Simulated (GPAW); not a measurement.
# A resonance of the Zn K edge of Al2ZnSe4 (I-4) against bond length

The cell was scaled uniformly, with the atoms at fixed fractional places, and the Zn K spectrum of atom 5 (4 Se at 2.44 Å (tetrahedral, site symmetry -4) at V × 1) was computed each time (GPAW, LDA, full core hole (charged cell), 7-atom cell with 5.5 Å between holes, 4×4×4 k points, dipole transitions, Gaussian full width 1.67 eV up to 4 eV, rising linearly to 3.5 eV at 25 eV). One of the maxima over 12 eV that can be followed through the series is drawn at random; its energy counts from each run's own zero, the lowest empty level, and is refined by a parabola through three grid points.

| volume | nearest distance R (Å) | maximum (eV) |
| --- | --- | --- |
| V × 1 | 2.439 | ? |
| V × 1.03 | 2.463 | 18.39 |
| V × 1.06 | 2.487 | 18.23 |
| V × 1.09 | 2.510 | 18.07 |

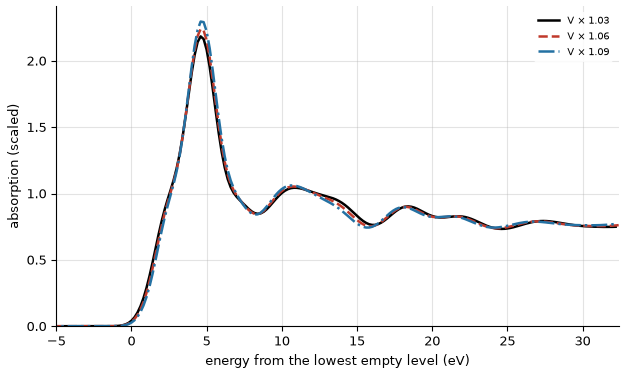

The spectra of the runs whose value is given.

Q: A scattering resonance should follow E = a + b/R². Fit this to the given rows and predict the maximum at V × 1.

With x = 1/R²: 0.16484, 0.16168 and 0.15873 Å⁻², mean 0.16175; the mean of E is 18.230 eV. Σ(x − x̄)(E − Ē) = 0.0009776 and Σ(x − x̄)² = 1.867e-05, so b = 52.4 eV Å² and a = 18.230 − 52.4 × 0.16175 = 9.76 eV. The line passes the given rows within 0.00 eV. At R = 2.439 Å, x = 0.16810 and E = 18.56 eV. The run gives 18.56 eV: the extrapolation misses by +0.00 eV, against a total move of 0.49 eV over the series. The offset a shouldn't be read as the rule's energy origin: the zero itself moves with volume. Over so small a range of R any smooth trend fits this form. The script folds with a Gaussian, whereas the core hole's own line is a Lorentzian, so the onset is too steep and the first peak too high. The holes are only 5.5 Å apart, so the shape is probably not converged with cell size; no larger cell was run here.

Wall times in the study that this comes from, which may hold more runs than are used here (GPAW, LDA, Al2ZnSe4, 7 atoms, cutoff 430 eV), all on 2 MPI ranks of Arm Neoverse V1, shared host:

| run | k-mesh | spectrum's k-mesh | empty bands | core hole | wall time |
| --- | --- | --- | --- | --- | --- |
| SCF | 5×5×5 | – | – | – | 44 s |
| core-level spectrum | 4×4×4 | 4×4×4 | 101 | FCH | 2.3 min |
| core-level spectrum | 4×4×4 | 4×4×4 | 104 | FCH | 4.5 min |
| core-level spectrum | 4×4×4 | 4×4×4 | 107 | FCH | 2.5 min |
| core-level spectrum | 4×4×4 | 4×4×4 | 110 | FCH | 4.9 min |

[Hosts, paths, dates, database ids (printed as entryN), source tags and the programs' standing remarks are cut or masked in the printed files.]

[Lists of maxima count a maximum above −3 eV only where it reaches 4 % of the highest in the window and stands out from its surroundings by 2 % of it (1.5 % where it reaches 55 %); shoulders and weaker maxima are passed over, and of the rest the first, up to two pre-edge ones and the few strongest are named.]
